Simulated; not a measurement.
# V_O (+1) in a 72-atom cell of SiO2 (P3_121), part 2 of 2

Aim: the structure, spin and electronic states of V_O in SiO2 (P3_121) with charge +1. The model is a cell of 72 host atoms with 1 O taken out.

Plane-wave PAW DFT, r2SCAN; relaxation and single points of a defect supercell at fixed charge in a uniform background.

So far: Starting point; Geometry, r2SCAN.

## Step 2: Geometry, r2SCAN (continued)

Level of this step: plane-wave PAW DFT, r2SCAN; relaxation of all atoms of a defect supercell at fixed charge in a uniform background; PAW set soft_1.

The steps of the relaxation:

```csv
step,energy less that of the first step (eV),largest force component (eV/Å)
1,0.0000,4.3378
2,-2.3279,2.6991
3,-4.2517,0.8538
4,-4.3330,0.0991
5,-4.3420,0.0898
6,-4.3467,0.0548
7,-4.3448,0.1435
8,-4.3490,0.0284
9,-4.3492,0.0046
```

Relaxation step 7 was tried and not accepted.

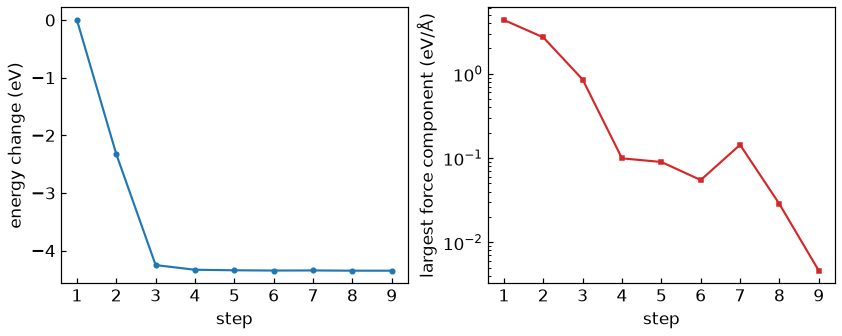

Energy and largest force along the relaxation.

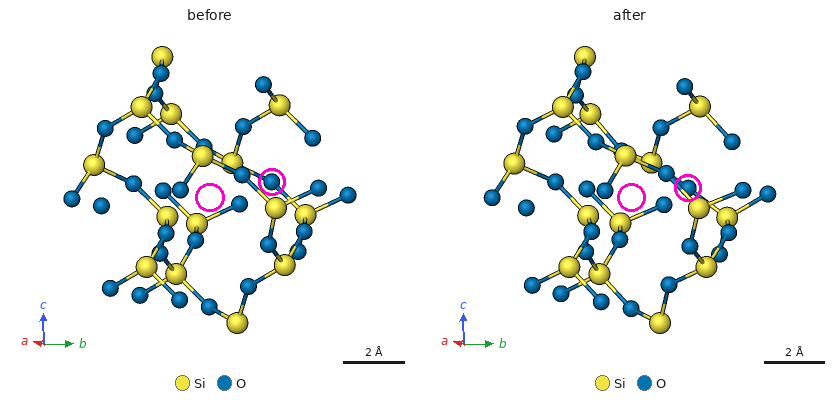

Before and after: the atoms that start within 5 Å of the centre. O33, which moves most, is ringed if it is among them. A ring with no atom in it marks the empty centre. Bonds to atoms that aren't drawn are left out.

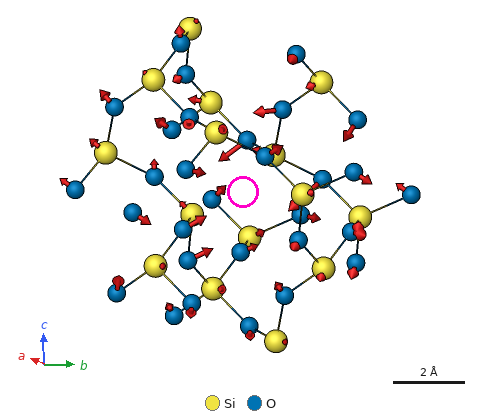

Displacements in the relaxation from the typed sites near the centre, exaggerated, the mean shift taken out; the longest in the cell stands for 0.31 Å. A ring marks the centre wherever it is empty. Bonds to atoms that aren't drawn are left out.

The atoms that moved most (Å, from the sites as typed, ahead of the random displacement, the mean shift of all atoms taken out):

```csv
atom,dx,dy,dz,length
O33,0.175,-0.150,-0.201,0.306
O14,0.030,-0.152,-0.110,0.190
O34,0.105,-0.125,-0.023,0.165
O8,-0.117,-0.027,0.110,0.162
O26,0.092,0.113,-0.042,0.151
O59,0.004,-0.050,-0.132,0.141
O68,-0.040,-0.090,-0.099,0.140
O4,-0.041,0.120,0.058,0.139
```

The largest force component ends at 0.0046 eV/Å, within the tolerance of 0.02 eV/Å. The energy fell by 4.35 eV, counted from the randomly displaced start.

Neighbours of the ideal centre at the end:

```csv
atom,distance (Å)
Si29,1.567
Si10,1.609
O33,2.325
O9,2.498
O4,2.500
O34,2.521
O14,2.558
O15,2.599
```

## Step 3: Single point on the relaxed structure

Defect states can disperse in a cell of this size, so the energy is taken again at a 2×2×2 shifted mesh, on the relaxed structure. This run also reports how far each state near the gap is spread, and the spin density at the nuclei.

The sampling is now a 2×2×2 shifted mesh.

Input file qp1_M1.point/input.yaml:

```yaml
crystal:
  checkpoint: "../qp1_M1.relax.run"
  host: checkpoint
total_charge: 1
basis:
  ecutwfc: 500
  xc_grid: 2
hamiltonian:
  xc: r2scan
  pseudopotentials: { kind: paw, paw: { folder: soft_1 } }
kpoints:
  mp_grid: { grid: [2, 2, 2], shift: [0.5, 0.5, 0.5] }
magnetization:
  spin_polarized: true
  initial_magnetization: 1
  spin_locking: { lock_magnetization: hard }
scf:
  occupations: { method: fermi_dirac, width: 0.01 }
  max_iter: 100
output:
  forces: true
  eigenvalues: true
  charged_corrections:
    epsilon: [2.49, 2.49, 2.52]
    static_epsilon: [4.64, 4.64, 4.86]
    defect_position: [0.293394, 0.427913, 0.558959]
  eigenstates: { localisation: true }
  populations: true
  efg: {}
  band_densities: [{ bands: [v1, v1] }, { bands: [c1, c1] }]
  write_density: true
  write_potential: true
  volumetric_format: npy
checkpoint:
  read: "../qp1_M1.relax.run"
  write: "../qp1_M1.point.run"
  compress: false
  write_wavefunctions: false
  write_every: 100000
```

Run with:

```bash
$ dft run input.yaml --threads 4 --pin off --max-ram 15073MiB --backend cpu --events-out ev --progress --plain --runs-dir out
```

Numbers of over 12 decimals in the logs are rounded to 6 here.

The program printed:

```text
[...]
crystal.checkpoint: the structure is that of <dir>, a `relax` run, at its step 9: its result, under r2scan at a charge of 1 e; 71 atoms read, 0 with a starting moment; crystal.structure_sha256 for this input is
[...]
Crystal: 71 atoms, lattice volume = 868.512 Å³
Basis set: ecut = 500 eV, 22125 PW (Γ), exchange–correlation on 144×144×160 points (8 copies of the dense FFT grid, shifted against one another)
Bands: 260, of which v1, the nominal top of the filled ones, is band 189 counted from 1 (188 counted from 0)
Symmetry: 1 space group operations
[...]
k-points: 4 of 8 (time reversal used)
[...]
Stability of the state it starts from, as read at its close in the collinear treatment: not read, because the mixer in use, unlike msr1, does not test its closes by its own steps (another_mixer); its run was given moments
Starting moments: Σ|m| = 1 μB on 71 of 71 sites; this step starts from the density that it was given
[...]
SCF iter   5: F=-42154.130157 eV  HF=-42154.130157 eV  |F-HF|=4.31e-9  |Δ(HF+E_count)|=   4.97e-8  Δρ=1.26e-6 (↑1.25e-6 ↓1.26e-6)  dr2=4.94e-8  dr2_τ=4.43e-10  dr2_m=4.50e-10  M=1.000 μB ∫|m|=1.071 μB  ethr=2.65e-11  ⟨swp⟩=12.1  Hψ=14511  notcnv=0
SCF 1 converged in 5 iterations: F = -42154.130157 eV  dr2 = 4.94e-8
[...]
this state was not tested for a lower state beside it, because the mixer in use, unlike msr1, does not test its closes by its own steps (another_mixer; see scf.mixing.algorithm and scf.lower_state_search)
SCF converged after 5 iterations
Magnetization: 1.0000 μB (189.0000 up, 188.0000 down)
Absolute magnetization: 1.0753 μB (∫|ρ↑−ρ↓|, with the PAW one-centre terms)
[...]
Per-site moments (μB) at R_I (Å): [(-3.3775915761195405e-6, 0.663230), (5.785440786248701e-5, 0.661189), (1.5753438288167542e-5, 0.663845), [... 68 left out ...]
Free energy (F): -42154.130157 eV
[...]
Internal energy: -42154.130157 eV  (E = F + TS)
E sigma→0 (E₀):  -42154.130157 eV
Fermi energy:    4.035652 (↑ 5.696692, ↓ 3.760001) eV
[...]
--- Forces (eV/Å), atoms counted from 1 ---
  atom   1  Si    -0.00143527    -0.00222605    -0.00150527
  atom   2  Si    -0.00358320    -0.00310226    -0.00453056
  [... 1 atom left out ...]
  atom   4  O      0.00538148    -0.00020173     0.00991531
  [... 4 atoms left out ...]
  atom   9  O     -0.00154351    -0.00054894    -0.00111334
  atom  10  Si    -0.00140475    -0.00715095     0.00068017
  [... 3 atoms left out ...]
  atom  14  O      0.00176275     0.00459278     0.00092478
  atom  15  O     -0.00653445     0.00753830    -0.00997974
  [... 9 atoms left out ...]
  atom  25  O      0.00232014     0.00206676    -0.00266338
  [... 3 atoms left out ...]
  atom  29  Si     0.00056014    -0.00219129     0.00049811
  [... 3 atoms left out ...]
  atom  33  O     -0.00137679     0.00100760    -0.00603579
  atom  34  O      0.00209960     0.00197016    -0.00202164
  [... 9 atoms left out ...]
  atom  44  O      0.00132312    -0.00011344     0.00013793
  [... 27 atoms left out ...]
  max |Σ_I F_I| component: 7.24e-4 eV/Å
--- PAW observables at the nuclei: V_zz in 10²¹ V/m², potentials from the cell's mean, atoms counted from 1 ---
  [... 6 lines on atoms farther from the defect left out ...]
  atom   4  O  V_zz =    +9.174471   η = 0.5013   by run symmetry: allowed
            electrostatic potential = -619.032020 V   contact ρ = 2152.511306 e/Å³   contact ρ_s (e/Å³): all electrons +0.257895, valence +0.359396
  [... 8 lines on atoms farther from the defect left out ...]
  atom   9  O  V_zz =    +9.495461   η = 0.3916   by run symmetry: allowed
[...]
atom  10  Si V_zz =    +5.891683   η = 0.0983   by run symmetry: allowed
[...]
atom  14  O  V_zz =    +8.747459   η = 0.0298   by run symmetry: allowed
[...]
atom  15  O  V_zz =    +9.328197   η = 0.2189   by run symmetry: allowed
[...]
atom  25  O  V_zz =    +8.583319   η = 0.3158   by run symmetry: allowed
[...]
atom  29  Si V_zz =    +6.442336   η = 0.2240   by run symmetry: allowed
[...]
atom  33  O  V_zz =    +9.569351   η = 0.3858   by run symmetry: allowed
[...]
atom  34  O  V_zz =    +9.281695   η = 0.1277   by run symmetry: allowed
[...]
atom  44  O  V_zz =    +8.539649   η = 0.2896   by run symmetry: allowed
[...]
F Makov-Payne    = n/a  (the rows are of the electrons' constant alone; dft place-levels tells what screens the charge)
[...]
--- Band table (eV; the first three rows and the last of 8) ---
[...]
[... further k-points left out ...]
--- Löwdin populations: 71 sites ---
  site symbol       q [e]    m [muB]
     0     Si      2.1975    -0.0000
     1     Si      2.1890     0.0004
  [... 1 atom left out ...]
     3      O      6.7506     0.0604
  [... 4 atoms left out ...]
     8      O      6.7594     0.0261
     9     Si      2.4089     0.3358
  [... 3 atoms left out ...]
    13      O      6.7480     0.0612
    14      O      6.7553     0.0479
  [... 9 atoms left out ...]
    24      O      6.7904     0.0013
  [... 3 atoms left out ...]
    28     Si      2.3844     0.2704
  [... 3 atoms left out ...]
    32      O      6.7524     0.0485
    33      O      6.7501     0.0361
  [... 9 atoms left out ...]
    43      O      6.7861    -0.0000
  [... 27 atoms left out ...]
  spilling = 0.013806 (of n_electrons = 377.000000)
--- Band densities, each state counted as filled ---
  window                                       electrons  max residual (eV)  cut levels
  bands: [v1, v1]                    1.000000 + 1.000000             2.4e-4           0
  bands: [c1, c1]                    1.000000 + 1.000000             2.2e-4           0
```

The job ended after 3.2 min (4 threads of Arm Neoverse V2, shared host; peak memory 5.8 GiB; 12 min of CPU time).

Reading the cycles: dr2 is the Hartree energy of the density residual (eV), the measure of convergence; HF is the Harris–Foulkes estimate of the energy, which meets the free energy F at convergence.

Under r2SCAN at a 2×2×2 shifted mesh the largest force component on this structure is 0.01 eV/Å.

States next to the filling edge at the first k-point, on the run's own zero (eigenstates.tsv). The participation number counts the atoms that a state is spread over, of 71; bands count from 0.

```csv
spin,band,energy (eV),occupation,participation,largest share on,share
down,182,2.218,1.00,28.4,O71,0.07
down,183,2.278,1.00,33.2,O67,0.06
down,184,2.297,1.00,29.1,O22,0.07
down,185,2.345,1.00,32.2,O24,0.07
down,186,2.363,1.00,33.5,O69,0.05
down,187,2.385,1.00,24.7,O61,0.08
down,188,5.132,0.00,5.1,Si10,0.31
down,189,9.529,0.00,8.5,Si10,0.23
down,190,10.121,0.00,49.6,Si10,0.06
down,191,10.572,0.00,37.8,Si29,0.07
down,192,10.717,0.00,37.7,Si29,0.08
up,183,2.273,1.00,33.5,O67,0.06
up,184,2.294,1.00,29.3,O22,0.07
up,185,2.341,1.00,32.1,O24,0.08
up,186,2.359,1.00,32.9,O17,0.06
up,187,2.380,1.00,24.4,O61,0.09
up,188,2.948,1.00,7.2,Si10,0.25
up,189,8.463,0.00,4.9,Si29,0.32
up,190,9.973,0.00,48.2,Si10,0.06
up,191,10.343,0.00,20.8,Si29,0.12
up,192,10.461,0.00,20.9,Si10,0.13
up,193,10.824,0.00,42.0,Si29,0.06
```

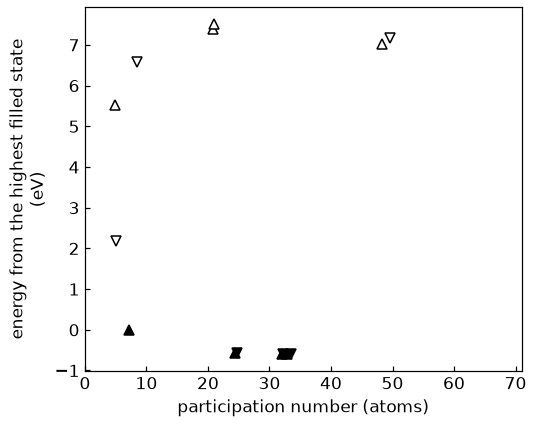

States next to the filling edge at the first k-point: energy against spread. Filled marks are occupied, open marks empty; triangles up and down are the spins.

Under r2SCAN at the first k-point of a 2×2×2 shifted mesh, the highest filled state is spin up, spread over 7 of 71 atoms, and the lowest empty one, 2.18 eV above it, is spin down, spread over 5 of 71 atoms.

Valence electrons by atom (Löwdin), nearest atoms first, with the excess over far atoms of the same element, which can also hold differences between inequivalent host sites (the log counts sites from 0):

```csv
atom,distance from the centre (Å),electrons,excess
Si29,1.57,2.384,0.188
Si10,1.61,2.409,0.213
O33,2.33,6.752,-0.032
O9,2.50,6.759,-0.025
O4,2.50,6.751,-0.034
O34,2.52,6.750,-0.034
O14,2.56,6.748,-0.037
O15,2.60,6.755,-0.029
```

The largest moments in the atoms' spheres: O14 0.05, O4 0.05, O15 0.04, O33 0.04, Si10 0.03, O34 0.03 μB.

Isotropic hyperfine couplings from the contact spin densities (Fermi contact term with core polarisation, no dipolar part), the largest:

```csv
atom,isotope,distance from the centre (Å),contact spin density (e/Å³),A (MHz)
Si10,29Si,1.61,2.52,-331.4
Si29,29Si,1.57,1.83,-240.4
O15,17O,2.60,0.625,-56.1
O9,17O,2.50,0.446,-40.1
O14,17O,2.56,0.431,-38.7
O34,17O,2.52,0.384,-34.5
O33,17O,2.33,0.310,-27.8
O4,17O,2.50,0.258,-23.2
Si12,29Si,4.14,0.109,-14.4
Si37,29Si,4.10,0.0852,-11.2
```

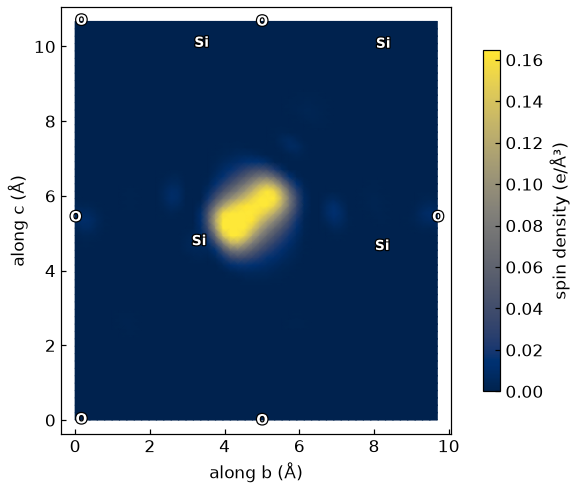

Spin density in the bc plane at fractional x = 0.293, through the centre, with atoms of Si and O within 0.45 Å of it.

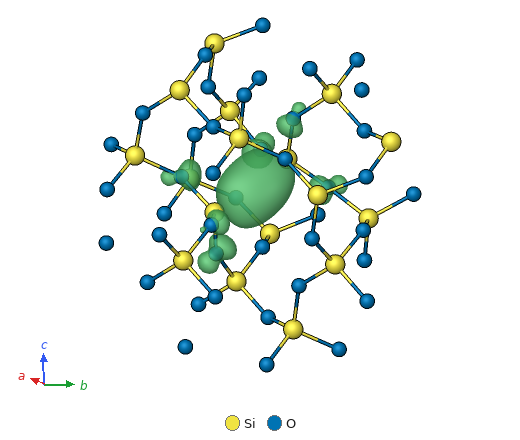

Surface of spin density = 0.03 e/Å³, which holds about 70 % of the integral of its size. Atoms within 5.5 Å of the centre are drawn. Bonds to atoms that aren't drawn are left out.

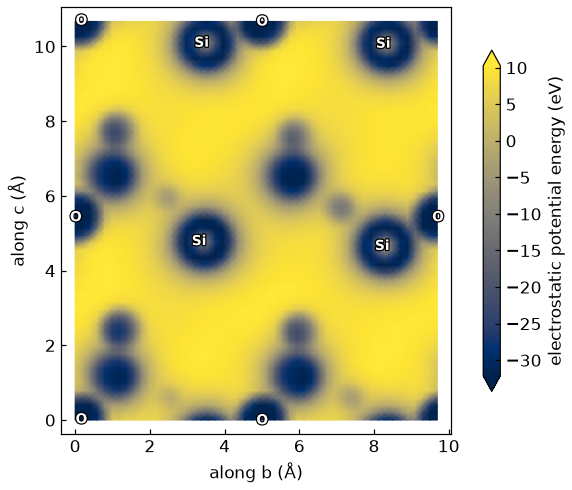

Electrostatic potential energy in the bc plane at fractional x = 0.293, through the centre, with atoms of Si and O within 0.45 Å of it. With pseudopotentials it is smooth inside the atoms' cores, unlike the true potential.

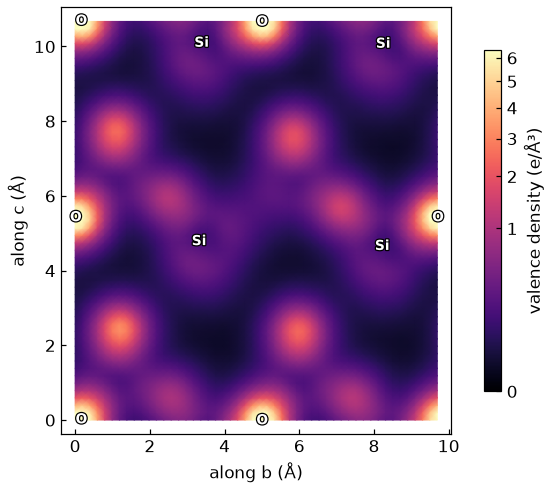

Valence density in the bc plane at fractional x = 0.293, through the centre, with atoms of Si and O within 0.45 Å of it. It is the smooth field of the valence electrons, not physical close to the nuclei. The colour scale is stretched toward low values.

From the caveats of place-levels on the r2SCAN run of this state at a 2×2×2 shifted mesh, each cut to its opening words:

- charge +1 (1 μB): its displacements don't fall off away from the defect: farther atoms stand 0.037 Å off the host's places
- charge +1 (1 μB): flagged: stability check not made

## Step 4: Outcome

| Quantity | Value |
| --- | --- |
| charge | +1 |
| total moment | 1.00 μB, locked in the input |
| energy gained in the first finished relaxation of this state as set up | 4.35 eV, from the randomly displaced start |
| largest displacement from the ideal sites | 0.31 Å |
| atoms nearest to the centre | Si 1.57, Si 1.61, O 2.33, O 2.50, O 2.50, O 2.52, O 2.56 Å |
| highest filled state at the first k-point | spin up, spread over 7 of 71 atoms |
| lowest empty state at the first k-point | 2.18 eV above it, spin down, spread over 5 of 71 atoms |
| largest contact hyperfine coupling | -331 MHz (29Si, Si10) |

What this shows: At charge +1 the cell relaxes by 4.35 eV from its start (a figure that depends in part on that start) in its first finished relaxation; after the last one (r2SCAN) atoms stand up to 0.31 Å from the ideal sites; at the first k-point the highest filled state is spread over 7 of 71 atoms and the lowest empty one lies 2.18 eV above it. place-levels (r2SCAN) holds charge +1 at 1 μB, and puts (+2/+1) at 2.70 eV (no change of the lowest state) and (+1/0) at 0.77 eV (no change of the lowest state) above the valence top, with a gap of 6.76 eV. The energy fell by 4.349 eV from the randomly displaced start; against the sites as typed, O33 ends farthest off, by 0.31 Å, once the mean shift is taken out. Against a neutral run at the same places, place-levels reads the difference in charge as narrow (0.94 Å where it is widest against the cell, wide from 1.45 Å); the carrier so read can be that of either run. What this leaves open: r2SCAN makes the gap too small and tends to spread out bound carriers.

[Logs are printed without paths, hosts, clocks, repeated set-up lines and the standing remarks that a program may print on its own settings, such as how far it seeks lower states.]

[Hosts, paths, dates, database ids (printed as entryN), source tags and the programs' standing remarks are cut or masked in the printed files.]

[A defect's name tells the site on which it was built; relaxed atoms can leave that site.]

[For some hosts the program warned that the k-mesh of the response run may be too coarse for force constants and the static dielectric constant; such warnings are not shown here.]
